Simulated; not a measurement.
# Atomic motion in the optical modes of WN₂

WN₂, hexagonal, space group P6̄m2 (No. 187). Drawn are two of the zone-centre modes. The arrows give direction and relative size of each atom's displacement. Modes computed with LDA by linear response (a plane-wave cutoff of 420 eV and 12 × 12 × 8 k-points), at the computed lattice constants.

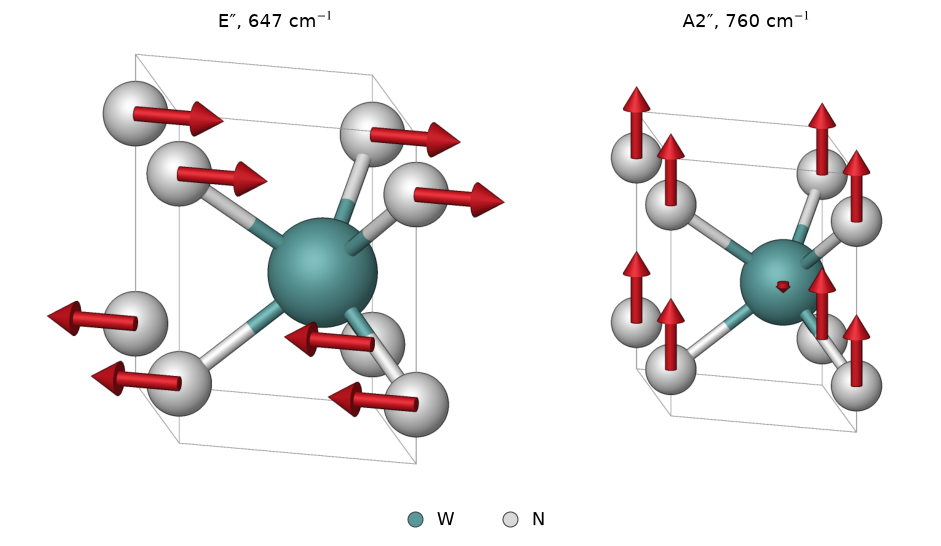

The E″ mode at 647 cm⁻¹ is twofold, so the motion can also point elsewhere; in it only N atoms move. It absorbs no infrared light. The A2″ mode at 760 cm⁻¹: N has 87 % of the kinetic energy. It absorbs infrared light. For polar vibrations these are the transverse frequencies; the longitudinal partner, which the crystal's own electric field lifts, lies higher.

The run says nothing on whether this crystal structure is the stable one.

Measured cost: 68 s on 2 threads of Arm Neoverse V2, shared host (DFPT phonons, LDA, WN2, 3 atoms, k-mesh 12×12×8, cutoff 420 eV).
